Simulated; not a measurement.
**C4H3F5: a spread of methods and bases**

How do the results and run time of C4H3F5 respond when the settings are drawn wide?

Method: the settings change from run to run; program: unnamed code, Gaussian basis.

## (1) The molecule

The geometry comes from an earlier relaxation with PBE0-D4 in a triple-zeta def2 set; it is a stationary point, not always the lowest conformer.

SMILES `F/C(=C/C(F)F)C(F)F`, 12 atoms, charge 0, spin multiplicity 1.

Atoms are counted from 1 here; the program's logs count them from 0.

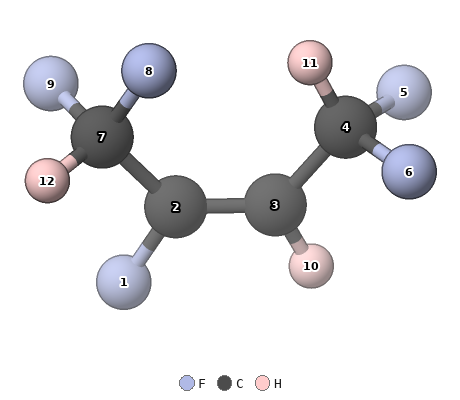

The structure; fluorine light blue, carbon dark grey, hydrogen pink; atoms are numbered from 1 in the order of the file.

## (2) wB97M-V/cc-pVTZ

This run has atoms shaken by 0.08 Å.

Input file in.yaml:

```yaml
crystal:
  periodic: [false, false, false]
  atoms:
    - {symbol: F, position_ang: [-0.432566, 0.393247, -2.197514]}
    - {symbol: C, position_ang: [-0.156153, 0.345243, -0.810345]}
    - {symbol: C, position_ang: [-0.918695, -0.682958, -0.196983]}
    - {symbol: C, position_ang: [-0.389283, -0.980541, 1.240232]}
    - {symbol: F, position_ang: [-0.276161, -2.318237, 1.451621]}
    - {symbol: F, position_ang: [-1.698350, -0.572624, 1.945984]}
    - {symbol: C, position_ang: [0.871719, 1.192451, -0.633121]}
    - {symbol: F, position_ang: [1.225585, 1.246965, 0.562235]}
    - {symbol: F, position_ang: [2.203423, 0.816668, -1.211117]}
    - {symbol: H, position_ang: [-1.607263, -1.347148, -0.522075]}
    - {symbol: H, position_ang: [0.328231, -0.505022, 1.832950]}
    - {symbol: H, position_ang: [0.717513, 2.387079, -0.983191]}
basis:
  gaussian: {orbitals: cc-pVTZ}
hamiltonian: {xc: {name: wB97M-V}}
output: {forces: true}
```

Launch:

```sh
$ dft run in.yaml --threads 2 --pin off --events-out ev --progress --plain --max-ram 32768MiB --backend cuda --devices 0, --max-vram 18GiB
```

What it wrote, cut to the lines that bear on the results:

```text
Functional definition: wB97M-V
  name "wB97M-V"
  cite "Mardirossian & Head-Gordon, J. Chem. Phys. 144, 214110 (2016) doi:10.1063/1.4952647"
  cite "Becke, J. Chem. Phys. 107, 8554 (1997) doi:10.1063/1.475007"
  cite "Vydrov & Van Voorhis, J. Chem. Phys. 133, 244103 (2010) doi:10.1063/1.3521275"
  # Of w^i u^j: cxij and so on, Table III.
[...]
  gx(w, u) = 1 - cx + cx01*u + cx10*w
  gss(w, u) = css00 + css04*u^4 + css10*w + css20*w^2 + css43*w^4*u^3
  gos(w, u) = cos00 + cos10*w + (cos20 + cos21*u)*w^2 + (cos60 + cos61*u)*w^6
[...]
      + integral(e_c_pw_mod_opposite_spin*gos(b97_w_opposite, b97_u_opposite)) + vv10(b, c)
1566 factors; their error is unknown
354 factors; integrals over basis functions are off by at most 5.6e-6 eV
[...]
mean field -17778.99511756 eV, -653.3660195345 hartree, gradient 6.1e-5 eV, S^2 0.000000; 0 other end points of the search recorded, 0 dependent functions left out
[...]
reference -17778.99515356 eV, -653.3660208577 hartree; 36, 36 occupied and 276, 276 virtual orbitals, 1566 factors
Total energy: -17778.99515356 eV, -653.3660208577 hartree
Atom 0 at    -0.432566     0.393247    -2.197514 Å, force    -0.074913     0.495229     1.184961 eV/Å
Atom 1 at    -0.156153     0.345243    -0.810345 Å, force    -8.005322    -8.194607    -4.447040 eV/Å
Atom 2 at    -0.918695    -0.682958    -0.196983 Å, force     8.322742     5.375678     2.674966 eV/Å
Atom 3 at    -0.389283    -0.980541     1.240232 Å, force    -6.081713    -0.979572    -0.019943 eV/Å
Atom 4 at    -0.276161    -2.318237     1.451621 Å, force     0.005308     0.776415    -0.400301 eV/Å
Atom 5 at    -1.698350    -0.572624     1.945984 Å, force     2.355323    -0.849787    -0.550811 eV/Å
Atom 6 at     0.871719     1.192451    -0.633121 Å, force     6.253061     6.626857    -2.774806 eV/Å
Atom 7 at     1.225585     1.246965     0.562235 Å, force     0.895866     0.503122     6.301724 eV/Å
Atom 8 at     2.203423     0.816668    -1.211117 Å, force    -2.848960     0.081853    -0.508890 eV/Å
Atom 9 at    -1.607263    -1.347148    -0.522075 Å, force    -2.070869    -1.437368    -1.521356 eV/Å
Atom 10 at     0.328231    -0.505022     1.832950 Å, force     1.266627     1.077155    -0.063830 eV/Å
Atom 11 at     0.717513     2.387079    -0.983191 Å, force    -0.017148    -3.474975     0.125327 eV/Å
Dipole moment:    -0.067084     0.163030     0.002364 e Å
```

Wall time 9.5 s (1 × H100 (card shared with other runs) with 2 threads of AMD EPYC 7R13, shared host); peak host memory 0.94 GiB.

Largest force 12.289 eV/Å, dipole 0.85 D.

## (3) r2SCAN/pcseg-2

Set apart from the defaults: a point charge of -1.00 e beside it.

Input file in.yaml:

```yaml
crystal:
  periodic: [false, false, false]
  atoms:
    - {symbol: F, position_ang: [-0.444509, 0.357505, -2.234958]}
    - {symbol: C, position_ang: [-0.114419, 0.233211, -0.945360]}
    - {symbol: C, position_ang: [-0.753153, -0.642926, -0.192210]}
    - {symbol: C, position_ang: [-0.518560, -0.940167, 1.245664]}
    - {symbol: F, position_ang: [-0.304663, -2.276145, 1.380590]}
    - {symbol: F, position_ang: [-1.647348, -0.651013, 1.947707]}
    - {symbol: C, position_ang: [0.988582, 1.206130, -0.639273]}
    - {symbol: F, position_ang: [1.197199, 1.339077, 0.686446]}
    - {symbol: F, position_ang: [2.140871, 0.772082, -1.200244]}
    - {symbol: H, position_ang: [-1.537234, -1.230728, -0.659202]}
    - {symbol: H, position_ang: [0.314809, -0.412586, 1.703990]}
    - {symbol: H, position_ang: [0.755425, 2.190559, -1.059148]}
basis:
  gaussian: {orbitals: pcseg-2, point_charges: [{charge: -1.00, position_ang: [6.061, 0.944, 0.000]}]}
hamiltonian: {xc: {name: r2SCAN}}
output: {forces: true}
```

The command is unchanged.

What it wrote, cut to the lines that bear on the results:

```text
Functional definition: r2SCAN
  name "r2SCAN"
  cite "Furness, Kaplan, Ning, Perdew & Sun, J. Phys. Chem. Lett. 11, 8208 (2020) doi:10.1021/acs.jpclett.0c02405"
  cite "Furness, Kaplan, Ning, Perdew & Sun, J. Phys. Chem. Lett. 11, 9248 (2020) doi:10.1021/acs.jpclett.0c03077"
  parent r2scan
[...]
1571 factors; their error is unknown
[...]
mean field -17779.70460287 eV, -653.3920926388 hartree, gradient 3.8e-5 eV, S^2 0.000000; 0 other end points of the search recorded, 0 dependent functions left out
[...]
reference -17779.70461457 eV, -653.3920930690 hartree; 36, 36 occupied and 276, 276 virtual orbitals, 1571 factors
Total energy: -17779.70461457 eV, -653.3920930690 hartree
Atom 0 at    -0.444509     0.357505    -2.234958 Å, force    -0.145336     0.006571    -0.411643 eV/Å
Atom 1 at    -0.114419     0.233211    -0.945360 Å, force     0.207778     0.098649     0.309812 eV/Å
Atom 2 at    -0.753153    -0.642926    -0.192210 Å, force    -0.181687    -0.154920     0.054033 eV/Å
Atom 3 at    -0.518560    -0.940167     1.245664 Å, force     0.562621     0.403915    -0.365323 eV/Å
Atom 4 at    -0.304663    -2.276145     1.380590 Å, force    -0.022013    -0.462291     0.092264 eV/Å
Atom 5 at    -1.647348    -0.651013     1.947707 Å, force    -0.513518     0.055815     0.328559 eV/Å
Atom 6 at     0.988582     1.206130    -0.639273 Å, force     0.407636     0.069598    -0.260181 eV/Å
Atom 7 at     1.197199     1.339077     0.686446 Å, force    -0.126301     0.014924     0.335045 eV/Å
Atom 8 at     2.140871     0.772082    -1.200244 Å, force    -0.159369    -0.040381    -0.074817 eV/Å
Atom 9 at    -1.537234    -1.230728    -0.659202 Å, force     0.013310    -0.020544     0.021519 eV/Å
Atom 10 at     0.314809    -0.412586     1.703990 Å, force    -0.006196    -0.016227    -0.027949 eV/Å
Atom 11 at     0.755425     2.190559    -1.059148 Å, force    -0.027705     0.029336    -0.005052 eV/Å
Dipole moment:     0.170856     0.375216    -0.208836 e Å
```

It took 8.1 s on 1 × H100 (card shared with other runs) with 2 threads of AMD EPYC 7R13, shared host; peak host memory 0.85 GiB.

Largest force 0.783 eV/Å, dipole 2.22 D.

## (4) BHLYP/6-31G*

Options: charge -1, multiplicity 2.

Changes to in.yaml since step 3:

```diff
@@ -16,4 +16,6 @@
 basis:
-  gaussian: {orbitals: pcseg-2, point_charges: [{charge: -1.00, position_ang: [6.061, 0.944, 0.000]}]}
-hamiltonian: {xc: {name: r2SCAN}}
+  gaussian: {orbitals: "6-31G*"}
+total_charge: -1
+magnetization: {spin_polarized: true, initial_magnetization: 1}
+hamiltonian: {xc: {name: BHLYP}}
 output: {forces: true}
```

Launch:

```sh
$ dft run in.yaml --threads 2 --pin off --events-out ev --progress --plain --max-ram 32768MiB --backend cpu
```

What it wrote, cut to the lines that bear on the results:

```text
Functional definition: BHLYP
  name "BHLYP"
  cite "Becke, J. Chem. Phys. 98, 1372 (1993) doi:10.1063/1.464304"
  cite "Becke, Phys. Rev. A 38, 3098 (1988) doi:10.1103/PhysRevA.38.3098"
  cite "Lee, Yang & Parr, Phys. Rev. B 37, 785 (1988) doi:10.1103/PhysRevB.37.785"
[...]
1304 factors; integrals over basis functions are off by at most 1.3e-3 eV
[...]
mean field -17770.64432661 eV, -653.0591336277 hartree, gradient 8.0e-5 eV, S^2 0.754168; 0 other end points of the search recorded, 0 dependent functions left out
[...]
reference -17770.64444516 eV, -653.0591379843 hartree; 37, 36 occupied and 104, 105 virtual orbitals, 1304 factors
Total energy: -17770.64444516 eV, -653.0591379843 hartree
Atom 0 at    -0.444509     0.357505    -2.234958 Å, force    -0.746895     0.171193    -2.319506 eV/Å
Atom 1 at    -0.114419     0.233211    -0.945360 Å, force     4.397803     4.719393    -0.073234 eV/Å
Atom 2 at    -0.753153    -0.642926    -0.192210 Å, force    -2.132883    -3.482891     3.818169 eV/Å
Atom 3 at    -0.518560    -0.940167     1.245664 Å, force     0.294986     1.335231    -3.651691 eV/Å
Atom 4 at    -0.304663    -2.276145     1.380590 Å, force    -0.111842    -1.264646     1.183479 eV/Å
Atom 5 at    -1.647348    -0.651013     1.947707 Å, force    -0.803987    -0.360622     1.528307 eV/Å
Atom 6 at     0.988582     1.206130    -0.639273 Å, force    -3.926855    -1.629637    -0.903603 eV/Å
Atom 7 at     1.197199     1.339077     0.686446 Å, force     0.492080     0.221613     0.619797 eV/Å
Atom 8 at     2.140871     0.772082    -1.200244 Å, force     2.055841     0.243921    -0.348335 eV/Å
Atom 9 at    -1.537234    -1.230728    -0.659202 Å, force     0.103448     0.067358     0.233094 eV/Å
Atom 10 at     0.314809    -0.412586     1.703990 Å, force    -0.221004    -0.149662    -0.025881 eV/Å
Atom 11 at     0.755425     2.190559    -1.059148 Å, force     0.599306     0.128748    -0.060596 eV/Å
Dipole moment:     0.234117     0.327077     0.169193 e Å
```

It took 8 s on 2 threads of AMD EPYC 7R13, shared host.

Largest force 6.451 eV/Å, ⟨S²⟩ 0.754.

## (5) wB97M-V/6-31G*

Set apart from the defaults: multiplicity 3.

Changes to in.yaml since step 4:

```diff
@@ -17,5 +17,4 @@
   gaussian: {orbitals: "6-31G*"}
-total_charge: -1
-magnetization: {spin_polarized: true, initial_magnetization: 1}
-hamiltonian: {xc: {name: BHLYP}}
+magnetization: {spin_polarized: true, initial_magnetization: 2}
+hamiltonian: {xc: {name: wB97M-V}}
 output: {forces: true}
```

Same command.

What it wrote:

```text
Functional definition: wB97M-V
  name "wB97M-V"
  cite "Mardirossian & Head-Gordon, J. Chem. Phys. 144, 214110 (2016) doi:10.1063/1.4952647"
  cite "Becke, J. Chem. Phys. 107, 8554 (1997) doi:10.1063/1.475007"
  cite "Vydrov & Van Voorhis, J. Chem. Phys. 133, 244103 (2010) doi:10.1063/1.3521275"
  # Of w^i u^j: cxij and so on, Table III.
  parameter omega = 0.3/bohr
  parameter cx = 0.15
  parameter cx01 = 1.007
  parameter cx10 = 0.259
  parameter css00 = 0.443
  parameter css04 = -1.437
  parameter css10 = -4.535
  parameter css20 = -3.390
  parameter css43 = 4.278
  parameter cos00 = 1.000
  parameter cos10 = 1.358
  parameter cos20 = 2.924
  parameter cos21 = -8.812
  parameter cos60 = -1.390
  parameter cos61 = 9.142
  parameter b = 6.0
  parameter c = 0.01
  gx(w, u) = 1 - cx + cx01*u + cx10*w
  gss(w, u) = css00 + css04*u^4 + css10*w + css20*w^2 + css43*w^4*u^3
  gos(w, u) = cos00 + cos10*w + (cos20 + cos21*u)*w^2 + (cos60 + cos61*u)*w^6
  exchange = spin_sum(e_x_unif_sr(omega)*gx(b97_w, b97_u_x)) + cx*exact_x_sr(omega) + exact_x_lr(omega)
  correlation = spin_sum(e_c_pw_mod_same_spin*gss(b97_w, b97_u_same))
      + integral(e_c_pw_mod_opposite_spin*gos(b97_w_opposite, b97_u_opposite)) + vv10(b, c)
1304 factors; integrals over basis functions are off by at most 1.3e-3 eV
269 factors; integrals over basis functions are off by at most 2.4e-6 eV
mean field evaluation 1: about -17766.6376 eV, gradient 3.1e1 eV
mean field evaluation 2: about -17767.5232 eV, gradient 3.0e1 eV
mean field evaluation 4: about -17770.1055 eV, gradient 1.3e0 eV
mean field evaluation 8: about -17770.3650 eV, gradient 1.3e-1 eV
mean field evaluation 16: about -17770.3655 eV, gradient 2.1e-3 eV
mean field -17770.36547662 eV, -653.0488860795 hartree, gradient 5.7e-5 eV, S^2 2.005243; 0 other end points of the search recorded, 0 dependent functions left out
the calculation of the forces begins
reference -17770.36549998 eV, -653.0488869379 hartree; 37, 35 occupied and 104, 106 virtual orbitals, 1304 factors
Total energy: -17770.36549998 eV, -653.0488869379 hartree
Atom 0 at    -0.444509     0.357505    -2.234958 Å, force    -0.492019    -0.394618    -0.237103 eV/Å
Atom 1 at    -0.114419     0.233211    -0.945360 Å, force     6.121413     7.942671    -5.020001 eV/Å
Atom 2 at    -0.753153    -0.642926    -0.192210 Å, force    -5.121509    -6.972443     5.572985 eV/Å
Atom 3 at    -0.518560    -0.940167     1.245664 Å, force     0.189992     0.216392    -0.600548 eV/Å
Atom 4 at    -0.304663    -2.276145     1.380590 Å, force     0.019015    -0.528598     0.159629 eV/Å
Atom 5 at    -1.647348    -0.651013     1.947707 Å, force    -0.415168     0.074262     0.341084 eV/Å
Atom 6 at     0.988582     1.206130    -0.639273 Å, force    -1.348731    -0.325917    -0.592531 eV/Å
Atom 7 at     1.197199     1.339077     0.686446 Å, force    -0.013698    -0.014615     0.655316 eV/Å
Atom 8 at     2.140871     0.772082    -1.200244 Å, force     0.901351    -0.134359    -0.273684 eV/Å
Atom 9 at    -1.537234    -1.230728    -0.659202 Å, force    -0.040946    -0.026938     0.125122 eV/Å
Atom 10 at     0.314809    -0.412586     1.703990 Å, force     0.067593     0.058240    -0.042001 eV/Å
Atom 11 at     0.755425     2.190559    -1.059148 Å, force     0.132709     0.105923    -0.088269 eV/Å
Dipole moment:    -0.115406     0.227797    -0.205066 e Å
```

It took 26 s on 2 threads of AMD EPYC 7R13, shared host; peak memory 0.86 GiB.

Largest force 11.214 eV/Å, dipole 1.57 D, ⟨S²⟩ 2.005.

(Part 1 of 2 ends here.)
